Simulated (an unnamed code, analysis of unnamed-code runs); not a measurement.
**Bi_Al (+1) in a 72-atom cell of AlN (P6_3mc)**

Aim: the structure, spin and electronic states of Bi_Al in AlN (P6_3mc) with charge +1. The model is a cell of 72 host atoms with 1 Al taken out and 1 Bi put in.

Main program and level: unnamed code; plane-wave PAW DFT, PBE; relaxation and single points of a defect supercell at fixed charge in a uniform background.

### Step 1. The starting structure

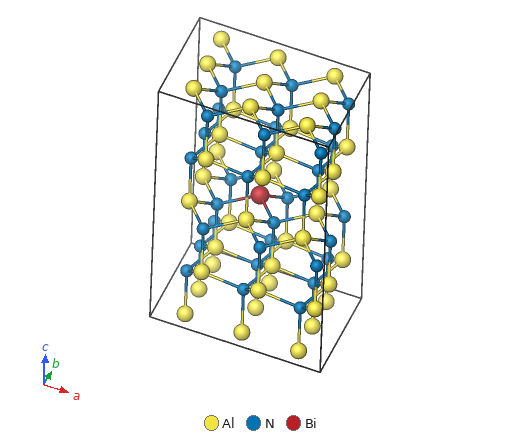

The starting structure, seen slightly off an axis (aluminium yellow, nitrogen blue, bismuth red). Some periodic images of atoms are drawn too.

The cell holds 72 atoms: 35 Al, 36 N and 1 Bi. Its edges and angles: a = 9.389 Å, b = 9.389 Å, c = 10.035 Å, α = 90.0°, β = 90.0°, γ = 120.0°. It derives from AlN (space group P6_3mc). Nearest the centre at fractional (0.444, 0.556, 0.500): Bi34 at 0.00 Å, N11 at 1.90 Å, N43 at 1.90 Å, N35 at 1.90 Å, N40 at 1.91 Å, Al9 at 3.09 Å, Al13 at 3.09 Å, Al41 at 3.09 Å. The cell carries charge +1.

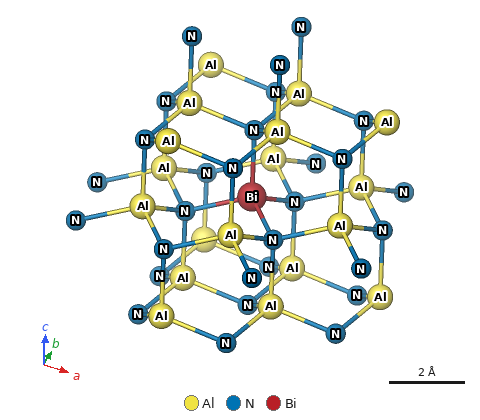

The atoms within 5 Å of the centre.

Structure file:

```xyz
72
Lattice="9.3893 0.0000 0.0000 -4.6946 8.1313 0.0000 0.0000 0.0000 10.0348" Properties=species:S:1:pos:R:3 pbc="T T T"
Al    1.5649    0.9035    2.5049
Al    0.0000    1.8070    5.0136
N     1.5649    0.9035    4.4192
N     0.0000    1.8070    1.9104
Al    1.5649    0.9035    7.5223
Al    0.0000    1.8070   10.0310
N     1.5649    0.9035    9.4366
N     0.0000    1.8070    6.9279
Al    0.0000    3.6139    2.5049
Al   -1.5649    4.5174    5.0136
N     0.0000    3.6139    4.4192
N    -1.5649    4.5174    1.9104
Al    0.0000    3.6139    7.5223
Al   -1.5649    4.5174   10.0310
N     0.0000    3.6139    9.4366
N    -1.5649    4.5174    6.9279
Al   -1.5649    6.3244    2.5049
Al   -3.1298    7.2279    5.0136
N    -1.5649    6.3244    4.4192
N    -3.1298    7.2279    1.9104
Al   -1.5649    6.3244    7.5223
Al   -3.1298    7.2279   10.0310
N    -1.5649    6.3244    9.4366
N    -3.1298    7.2279    6.9279
Al    4.6946    0.9035    2.5049
Al    3.1298    1.8070    5.0136
N     4.6946    0.9035    4.4192
N     3.1298    1.8070    1.9104
Al    4.6946    0.9035    7.5223
Al    3.1298    1.8070   10.0310
N     4.6946    0.9035    9.4366
N     3.1298    1.8070    6.9279
Al    3.1298    3.6139    2.5049
Bi    1.5649    4.5174    5.0136
N     3.1298    3.6139    4.4192
N     1.5649    4.5174    1.9104
Al    3.1298    3.6139    7.5223
Al    1.5649    4.5174   10.0310
N     3.1298    3.6139    9.4366
N     1.5649    4.5174    6.9279
Al    1.5649    6.3244    2.5049
Al    0.0000    7.2279    5.0136
N     1.5649    6.3244    4.4192
N     0.0000    7.2279    1.9104
Al    1.5649    6.3244    7.5223
Al    0.0000    7.2279   10.0310
N     1.5649    6.3244    9.4366
N     0.0000    7.2279    6.9279
Al    7.8244    0.9035    2.5049
Al    6.2595    1.8070    5.0136
N     7.8244    0.9035    4.4192
N     6.2595    1.8070    1.9104
Al    7.8244    0.9035    7.5223
Al    6.2595    1.8070   10.0310
N     7.8244    0.9035    9.4366
N     6.2595    1.8070    6.9279
Al    6.2595    3.6139    2.5049
Al    4.6946    4.5174    5.0136
N     6.2595    3.6139    4.4192
N     4.6946    4.5174    1.9104
Al    6.2595    3.6139    7.5223
Al    4.6946    4.5174   10.0310
N     6.2595    3.6139    9.4366
N     4.6946    4.5174    6.9279
Al    4.6946    6.3244    2.5049
Al    3.1298    7.2279    5.0136
N     4.6946    6.3244    4.4192
N     3.1298    7.2279    1.9104
Al    4.6946    6.3244    7.5223
Al    3.1298    7.2279   10.0310
N     4.6946    6.3244    9.4366
N     3.1298    7.2279    6.9279
```

The host's dielectric constants go in as inputs: (4.49, 4.49, 4.72) for the electrons alone, (8.15, 8.15, 9.65) with the ions, computed on the host (DFPT, PBEsol, on the r2SCAN cell), and a cell off the functional's own equilibrium shifts the ionic part.

The cell's shortest repeat is 9.4 Å.

The run is spin-polarised, with the moment locked to 1 μB.

### Step 2. Relaxation, PBE

Each atom starts 0.05 Å or so off its site in a random direction: a symmetric start keeps its symmetry, and would miss off-centre moves and Jahn–Teller distortions. Forces are taken at the zone centre alone. The cell holds 1 electron fewer than the neutral one, with a uniform background that keeps it neutral on the whole. The electron count is odd, so at least one spin is unpaired; this run locks the moment at 1 μB.

File qp1_M1.relax_smeared/input.yaml:

```yaml
crystal:
  lattice:
    - [3.12975696, 3.0e-08, 0.0]
    - [-1.5648785, 2.71044902, 0.0]
    - [0.0, 0.0, 5.0174033]
  atoms:
    - { symbol: Al, position: [0.66666667, 0.33333333, 0.49923537] }
    - { symbol: Al, position: [0.33333333, 0.66666667, 0.99923537] }
    - { symbol: "N", position: [0.66666667, 0.33333333, 0.88076463] }
    - { symbol: "N", position: [0.33333333, 0.66666667, 0.38076463] }
  supercell: [3, 3, 2]
  defects: [{ substitution: { at: 33, symbol: Bi } }]
total_charge: 1
basis:
  ecutwfc: 420
  xc_grid: 2
hamiltonian:
  xc: pbe
  pseudopotentials: { kind: paw, paw: { folder: soft_1 } }
kpoints:
  mp_grid: { grid: [1, 1, 1] }
magnetization:
  spin_polarized: true
  initial_magnetization: 1
  spin_locking: { lock_magnetization: hard }
scf:
  occupations: { method: fermi_dirac, width: 0.01 }
  max_iter: 80
output:
  forces: true
  charged_corrections: { epsilon: [4.49, 4.49, 4.72], static_epsilon: [8.15, 8.15, 9.65] }
relax:
  f_tol: 0.01
  max_steps: 80
  random_displacement: { amplitude: 0.05, seed: 1999 }
checkpoint:
  write: "../qp1_M1.relax_smeared.run"
  compress: false
  write_wavefunctions: true
  write_every: 100000
```

Launch:

```
> dft run input.yaml --threads 4 --pin off --max-ram 7536MiB --backend cpu --events-out ev --progress --plain --runs-dir out
```

Numbers of over 12 decimals in the logs are rounded to 6 here.

The program printed:

```text
[... repeated set-up lines and file paths are left out, and long positions are rounded to six places ...]
Engine: dft, aarch64-unknown-linux-gnu
Pseudopotentials: kind: paw
Pseudopotential: Al, paw, valence charge 3, recommended cutoff 420 eV (normal), soft_1/Al.paw
Pseudopotential: N, paw, valence charge 5, recommended cutoff 420 eV (normal), soft_1/N.paw
Pseudopotential: Bi, paw, valence charge 15, recommended cutoff 420 eV (normal), soft_1/Bi.paw
Functional definition: PBE
  parameter kappa = 0.804
  parameter beta = 0.066725
  exchange = pbe_x(kappa = kappa, mu = beta*pi^2/3)
  correlation = pbe_c(beta = beta)
Crystal: 72 atoms, lattice volume = 766.132 Å³
Basis set: ecut = 420 eV, 14913 PW (Γ), exchange–correlation on 128×128×144 points (8 copies of the dense FFT grid, shifted against one another)
Bands: 222, of which v1, the nominal top of the filled ones, is band 150 counted from 1 (149 counted from 0)
Symmetry: 1 space group operations
k-points: 1
Non-local potential: Al, projectors of the file, l = 0: 2, l = 1: 2, l = 2: 1
Non-local potential: N, projectors of the file, l = 0: 2, l = 1: 2, l = 2: 1
Non-local potential: Bi, projectors of the file, l = 0: 2, l = 1: 2, l = 2: 2, l = 3: 1
PAW form: soft (Blöchl's): semilocal exchange-correlation on the pseudo side does not see the compensation charge
PAW one-centre angular grid: Al, 110 points (default); XC on 64 Gauss nodes
PAW one-centre angular grid: N, 110 points (default); XC on 64 Gauss nodes
PAW one-centre angular grid: Bi, 590 points (default); XC on 64 Gauss nodes
Initial density: superposition of atomic densities (chi_scale 0.1, normalization cell, long waves kept (reshape's long-wave potential 0.02 eV rms))
Starting moments: Σ|m| = 1 μB on 72 of 72 sites
Initial wavefunctions: pseudopotential atomic-orbital guess
Functional: x = pbe(κ = 0.804, μ = 0.219515), c = pbe(β = 0.066725)
SCF iter   1: F=—  HF=-45185.147160 eV  |F-HF|=—  |Δ(HF+E_count)|=         —  Δρ=7.17e-2 (↑7.15e-2 ↓7.17e-2)  dr2=1.94e2  dr2_m=3.12e-2  M=1.000 μB ∫|m|=1.005 μB  β_m=0.30  ethr=3.10e-3  ⟨swp⟩=6.0  Hψ=2026  notcnv=0  defer=16
preconditioner: auto → Resta (q_TF=auto, 2.332 Å⁻¹)  ε∞=3.6  [insulator: Δε(μ)=1.352 eV  Ē_g=14.109 eV  σ=0.010 eV  W_gap=1.00  n_scr=162 (ndim 8)  ℏωp=22.8 eV  f_vac=0.000  D(μ)=0.00/eV (n_scr^D=0)  ε∞_Penn≈3.6]
spin=Collinear: Resta preconditioning applied to the charge; magnetization (m = ρ↑ − ρ↓) channel mixes plain (no charge-response kernel on spin).
SCF iter   2: F=—  HF=-45139.999792 eV  |F-HF|=—  |Δ(HF+E_count)|=    4.51e1  Δρ=3.40e-2 (↑3.38e-2 ↓3.40e-2)  dr2=4.53e1  dr2_m=2.94e-2  M=1.000 μB ∫|m|=1.014 μB  β_m=0.43  ethr=3.10e-3  ⟨swp⟩=3.0  Hψ=816  notcnv=0  defer=136
SCF iter   3: F=—  HF=-45127.845522 eV  |F-HF|=—  |Δ(HF+E_count)|=    1.22e1  Δρ=1.44e-2 (↑1.42e-2 ↓1.44e-2)  dr2=3.57e0  dr2_m=1.29e-2  M=1.000 μB ∫|m|=1.046 μB  β_m=0.70  ethr=3.10e-3  ⟨swp⟩=3.0  Hψ=812  notcnv=0  defer=136
SCF iter   4: F=—  HF=-45127.510012 eV  |F-HF|=—  |Δ(HF+E_count)|=   3.36e-1  Δρ=1.77e-3 (↑1.77e-3 ↓1.67e-3)  dr2=7.12e-2  dr2_m=4.53e-4  M=1.000 μB ∫|m|=1.087 μB  β_m=0.72  ethr=1.20e-3  ⟨swp⟩=2.0  Hψ=521  notcnv=0  defer=136
SCF iter   5: F=—  HF=-45127.532793 eV  |F-HF|=—  |Δ(HF+E_count)|=   2.28e-2  Δρ=6.23e-4 (↑6.04e-4 ↓6.23e-4)  dr2=1.07e-2  dr2_m=2.86e-5  M=1.000 μB ∫|m|=1.092 μB  β_m=0.75  ethr=2.38e-5  ⟨swp⟩=3.0  Hψ=610  notcnv=0  defer=136
SCF iter   6: F=—  HF=-45127.536683 eV  |F-HF|=—  |Δ(HF+E_count)|=   3.89e-3  Δρ=3.03e-4 (↑3.03e-4 ↓2.79e-4)  dr2=2.34e-3  dr2_m=8.13e-6  M=1.000 μB ∫|m|=1.094 μB  β_m=0.76  ethr=3.57e-6  ⟨swp⟩=2.5  Hψ=605  notcnv=0  defer=136
SCF iter   7: F=—  HF=-45127.538021 eV  |F-HF|=—  |Δ(HF+E_count)|=   1.34e-3  Δρ=7.12e-5 (↑7.12e-5 ↓6.89e-5)  dr2=1.36e-4  dr2_m=1.65e-7  M=1.000 μB ∫|m|=1.094 μB  β_m=0.84  ethr=7.81e-7  ⟨swp⟩=2.0  Hψ=635  notcnv=0  defer=136
SCF iter   8: F=—  HF=-45127.538123 eV  |F-HF|=—  |Δ(HF+E_count)|=   1.02e-4  Δρ=2.68e-5 (↑2.64e-5 ↓2.68e-5)  dr2=2.18e-5  dr2_m=1.07e-8  M=1.000 μB ∫|m|=1.094 μB  β_m=0.78  ethr=4.56e-8  ⟨swp⟩=2.0  Hψ=607  notcnv=0  defer=136
SCF iter   9: F=-45127.538124 eV  HF=-45127.538125 eV  |F-HF|=1.49e-6  |Δ(HF+E_count)|=   2.17e-6  Δρ=9.13e-6 (↑9.13e-6 ↓8.86e-6)  dr2=2.47e-6  dr2_m=3.81e-9  M=1.000 μB ∫|m|=1.094 μB  ethr=8.36e-10  ⟨swp⟩=2.0  Hψ=1319  notcnv=0
SCF 1 converged in 9 iterations: F = -45127.538124 eV  dr2 = 2.47e-6
  greatest PAW one-centre occupation: 0.991 electrons in one spin orbital (limit 2), on the Bi atom at site 33 (counted from 0), in its partial waves of l = 2
relax step   1: F+E_penalty+E_count = -45127.53812380 eV  Δ(F+E_penalty+E_count) = +0.000e0 eV  max|allowed force component| = 7.717e0 eV/Å  Δτ_max = 0.0000 Å  (9 SCF iters, dr2 threshold 2.50e-6 eV, accepted)
[... the SCF cycles and remarks between the steps are left out from here to the last step ...]
relax step   2: F+E_penalty+E_count = -45132.65950090 eV  Δ(F+E_penalty+E_count) = -5.121e0 eV  max|allowed force component| = 2.531e0 eV/Å  Δτ_max = 0.1949 Å  (7 SCF iters, dr2 threshold 1.00e-4 eV, accepted)
relax step   3: F+E_penalty+E_count = -45133.83676659 eV  Δ(F+E_penalty+E_count) = -1.177e0 eV  max|allowed force component| = 6.607e-1 eV/Å  Δτ_max = 0.1372 Å  (6 SCF iters, dr2 threshold 1.00e-4 eV, accepted)
relax step   4: F+E_penalty+E_count = -45133.86054735 eV  Δ(F+E_penalty+E_count) = -2.378e-2 eV  max|allowed force component| = 1.477e-1 eV/Å  Δτ_max = 0.0775 Å  (7 SCF iters, dr2 threshold 2.97e-5 eV, accepted)
relax step   5: F+E_penalty+E_count = -45133.86611637 eV  Δ(F+E_penalty+E_count) = -5.569e-3 eV  max|allowed force component| = 1.438e-2 eV/Å  Δτ_max = 0.0172 Å  (7 SCF iters, dr2 threshold 1.36e-6 eV, accepted)
SCF iter   1: F=—  HF=-45133.865463 eV  |F-HF|=—  |Δ(HF+E_count)|=         —  Δρ=3.59e-5 (↑3.32e-5 ↓3.59e-5)  dr2=4.11e-5  dr2_m=1.01e-6  M=1.000 μB ∫|m|=1.149 μB  β_m=0.30  ethr=1.30e-7  ⟨swp⟩=4.0  Hψ=1025  notcnv=0  defer=132
SCF iter   2: F=—  HF=-45133.866206 eV  |F-HF|=—  |Δ(HF+E_count)|=   7.43e-4  Δρ=2.37e-5 (↑2.17e-5 ↓2.37e-5)  dr2=1.85e-5  dr2_m=5.46e-7  M=1.000 μB ∫|m|=1.149 μB  β_m=0.57  ethr=1.37e-8  ⟨swp⟩=1.0  Hψ=512  notcnv=0  defer=132
SCF iter   3: F=—  HF=-45133.866202 eV  |F-HF|=—  |Δ(HF+E_count)|=   4.26e-6  Δρ=5.86e-6 (↑5.86e-6 ↓5.68e-6)  dr2=9.70e-7  dr2_m=2.75e-8  M=1.000 μB ∫|m|=1.149 μB  β_m=0.60  ethr=6.18e-9  ⟨swp⟩=2.0  Hψ=553  notcnv=0  defer=132
SCF iter   4: F=—  HF=-45133.866201 eV  |F-HF|=—  |Δ(HF+E_count)|=   1.29e-7  Δρ=2.12e-6 (↑1.93e-6 ↓2.12e-6)  dr2=1.50e-7  dr2_m=2.37e-9  M=1.000 μB ∫|m|=1.149 μB  β_m=0.79  ethr=3.24e-10  ⟨swp⟩=2.0  Hψ=568  notcnv=0  defer=132
SCF iter   5: F=-45133.866201 eV  HF=-45133.866201 eV  |F-HF|=1.35e-8  |Δ(HF+E_count)|=   1.17e-8  Δρ=7.73e-7 (↑7.73e-7 ↓7.13e-7)  dr2=1.79e-8  dr2_m=6.33e-11  M=1.000 μB ∫|m|=1.149 μB  ethr=3.34e-11  ⟨swp⟩=3.0  Hψ=1050  notcnv=0
SCF 6 converged in 5 iterations: F = -45133.866201 eV  dr2 = 1.79e-8
relax step   6: F+E_penalty+E_count = -45133.86620135 eV  Δ(F+E_penalty+E_count) = -8.498e-5 eV  max|allowed force component| = 1.849e-3 eV/Å  Δτ_max = 0.0009 Å  (5 SCF iters, accepted)
NSCF: frozen V_eff on 1 k-points
the band table was solved once a step of the walk had ended and its energy, with any forces and stress, was formed, with the checks that follow a solve (2219 applications of the Hamiltonian). They found nothing against the state; [...]
SCF converged after 5 iterations
Magnetization: 1.0000 μB (150.0000 up, 149.0000 down)
Absolute magnetization: 1.1430 μB (∫|ρ↑−ρ↓|, with the PAW one-centre terms)
Spin contamination: 0.0033 ħ² per cell (⟨S²⟩ above its minimum at these occupations)
Per-site moments (μB) at R_I (Å): [(0.00020467, 0.780571), (0.000389151, 0.766757), (-0.000688523, 0.782169), [... 69 left out ...]
Free energy (F): -45133.866201 eV
Harris-Foulkes:  -45133.866201 eV  (|F-HF|=1.35e-8)
Internal energy: -45133.866201 eV  (E = F + TS)
E sigma→0 (E₀):  -45133.866201 eV
Fermi energy:    8.992735 (↑ 10.164030, ↓ 8.312340) eV
--- Per-component energies (eV) ---
  E_band       = 466.950650
  E_kinetic    = 5860.311030
  E_local      = -9235.004655  (includes V_loc(G=0)·N_el)
  E_nonlocal   = 1997.565942
  E_hartree    = 3469.586450
  E_xc         = -3668.129338
  E_vxc        = -3938.669703  (∫ρ·V_xc dr)
  E_paw        = -31715.227634  (= ΣΔE_a)
  E_vpaw       = -1156.456625  (= ΣTr[D̂ρ^β])
  E_aug_tail   = 0.031580  (compensation charges beyond the density's cutoff)
  E_ewald      = -11842.999578
  E_smearing   = -0.000000  (= −TS)
  E_closure    = -0.000000  (closes the sum)
  E_deformation_potential = 17.200311  (in the stress; not in F)
  Σ components = -45133.866201   (vs F -45133.866201, Δ=0.00e0)
--- Forces (eV/Å), atoms counted from 1 ---
  atom   1  Al     0.00002577     0.00055394    -0.00055802
  atom   2  Al    -0.00032233     0.00010186    -0.00058318
  [... 6 atoms left out ...]
  atom   9  Al     0.00058606     0.00041631    -0.00009502
  [... 1 atom left out ...]
  atom  11  N     -0.00034146    -0.00021749     0.00001442
  [... 1 atom left out ...]
  atom  13  Al     0.00134943     0.00071598     0.00131525
  [... 19 atoms left out ...]
  atom  33  Al    -0.00046261     0.00036398     0.00005207
  atom  34  Bi     0.00066754    -0.00013736    -0.00097446
  atom  35  N      0.00013289    -0.00009826     0.00006930
  [... 4 atoms left out ...]
  atom  40  N     -0.00006455    -0.00013551     0.00047114
  atom  41  Al    -0.00002054    -0.00070638    -0.00015495
  [... 1 atom left out ...]
  atom  43  N     -0.00025835     0.00036831    -0.00000747
  [... 1 atom left out ...]
  atom  45  Al     0.00015581    -0.00153777     0.00130577
  [... 27 atoms left out ...]
  max |Σ_I F_I| component: 1.63e-4 eV/Å
--- Charged-cell corrections in eV (Makov–Payne, q = +1.000 e, ε = [8.150, 8.150, 9.650]) ---
  F (periodic)     = -45133.866201  (uncorrected; the corrections below are reported, never added to it)
  E_corr1          = +0.260789  (monopole, q²α_M/2ε̄L, of the cell on which ε is isotropic)
  F Makov-Payne    = -45133.605412  (F + E_corr1; no measured alignment; for a localised charge, not one spread in a band: unchecked)
  no potential alignment in this run, which stands beside a crystal: run the host's input off dft write-host-input, and read the two finished runs by dft place-levels (neither reads a slab, a wire or a sheet, whose cell leaves a vacuum)
--- Band table (eV) ---
  k-point 0 ↑: bands = ["-14.7578", "-14.7578", "-14.7237", "-14.6257", [... 214 left out ...] "17.7415", "17.9845", "18.0045", "18.0046"]
  k-point 0 ↓: bands = ["-14.6908", "-14.6908", "-14.6597", "-14.5619", [... 214 left out ...] "17.7733", "17.9962", "18.0197", "18.0197"]
--- Relaxed structure (6 steps of the walk, 6 accepted, 0 SCFs on fresh bases) ---
  F+E_penalty+E_count = -45133.86620135 eV   max|allowed force component| = 1.849e-3 eV/Å
  atoms:
    - { symbol: Al, position: [0.221464, 0.109976, 0.248419] }
    - { symbol: Al, position: [0.104488, 0.215547, 0.499092] }
    [... 6 atoms left out ...]
    - { symbol: Al, position: [0.216309, 0.441282, 0.238659] }
    [... 1 atom left out ...]
    - { symbol: N, position: [0.193914, 0.430085, 0.428725] }
    [... 1 atom left out ...]
    - { symbol: Al, position: [0.214252, 0.440253, 0.759752] }
    [... 19 atoms left out ...]
    - { symbol: Al, position: [0.557921, 0.441283, 0.238660] }
    - { symbol: Bi, position: [0.444045, 0.555153, 0.502445] }
    - { symbol: N, position: [0.569116, 0.430087, 0.428727] }
    [... 4 atoms left out ...]
    - { symbol: N, position: [0.444053, 0.555154, 0.725671] }
    - { symbol: Al, position: [0.557924, 0.782895, 0.238660] }
    [... 1 atom left out ...]
    - { symbol: N, position: [0.569120, 0.805286, 0.428727] }
    [... 1 atom left out ...]
    - { symbol: Al, position: [0.558953, 0.784954, 0.759752] }
    [... 27 atoms left out ...]
```

It took 40 s on 4 threads of Arm Neoverse V2, shared host; peak memory 1.3 GiB; 2.6 min of CPU time.

Relaxation path:

```
step  energy less that of the first step (eV)  largest force component (eV/Å)
   1                                   0.0000                          7.7174
   2                                  -5.1214                          2.5306
   3                                  -6.2986                          0.6607
   4                                  -6.3224                          0.1477
   5                                  -6.3280                          0.0144
   6                                  -6.3281                          0.0018
```

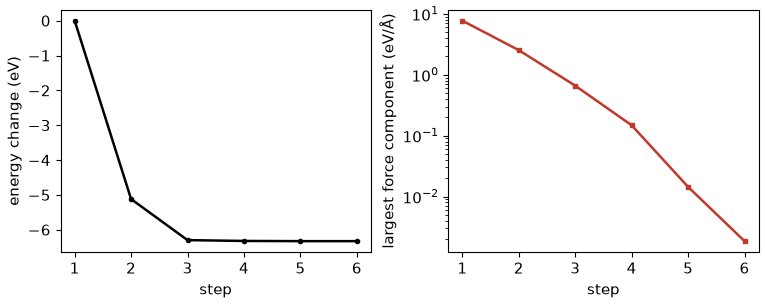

Energy and largest force along the relaxation.

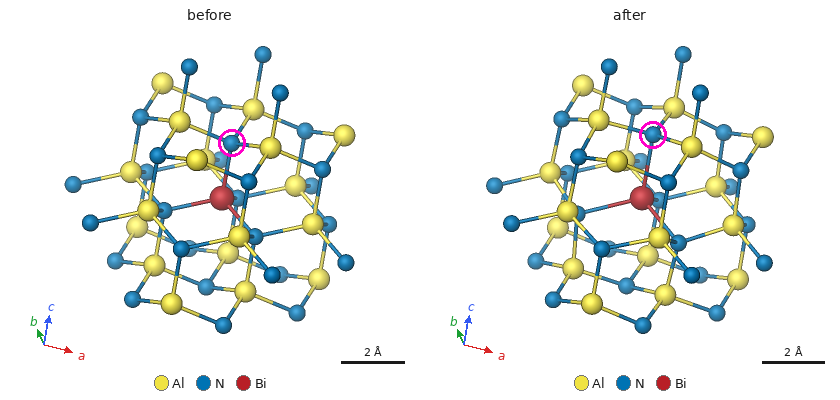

Before and after: the atoms that start within 5 Å of the centre. N40, which moves most, is ringed if it is among them.

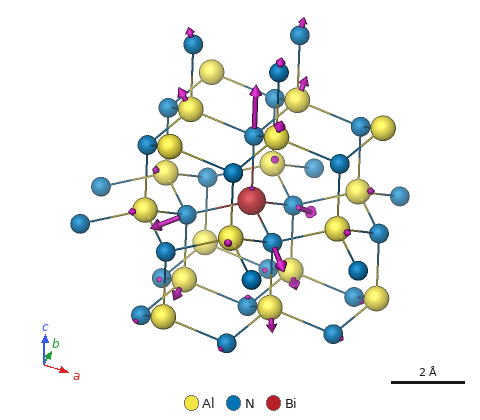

Displacements in the relaxation from the typed sites near the centre, exaggerated, the mean shift taken out; the longest in the cell stands for 0.36 Å.

The atoms that moved most (Å, from the sites as typed, ahead of the random displacement, the mean shift of all atoms taken out):

```
atom      dx      dy      dz  length
 N40   0.000   0.000   0.357   0.357
 N11  -0.197  -0.113  -0.114   0.254
 N43   0.000   0.227  -0.114   0.254
 N35   0.197  -0.113  -0.114   0.254
Al45   0.000   0.062   0.104   0.121
Al37   0.053  -0.031   0.104   0.121
Al13  -0.053  -0.031   0.104   0.121
 Al9  -0.039  -0.022  -0.107   0.116
```

The largest force component ends at 0.0018 eV/Å, within the tolerance of 0.01 eV/Å. The energy fell by 6.33 eV, counted from the randomly displaced start.

Neighbours of Bi34 at the end:

```
atom  distance (Å)
 N11         2.164
 N43         2.164
 N35         2.164
 N40         2.240
 N36         3.100
Al13         3.187
Al45         3.187
Al37         3.187
Al10         3.189
Al42         3.189
 Al2         3.189
Al26         3.189
Al66         3.189
Al58         3.189
 Al9         3.230
Al41         3.230
```

[end of part 1 of 2]

[Logs are printed without paths, hosts, clocks, repeated set-up lines and the standing remarks that a program may print on its own settings, such as how far it seeks lower states.]

[Hosts, paths, dates, database ids (printed as entryN), source tags and the programs' standing remarks are cut or masked in the printed files.]

[A defect's name tells the site on which it was built; relaxed atoms can leave that site.]

[For some hosts the program warned that the k-mesh of the response run may be too coarse for force constants and the static dielectric constant; such warnings are not shown here.]
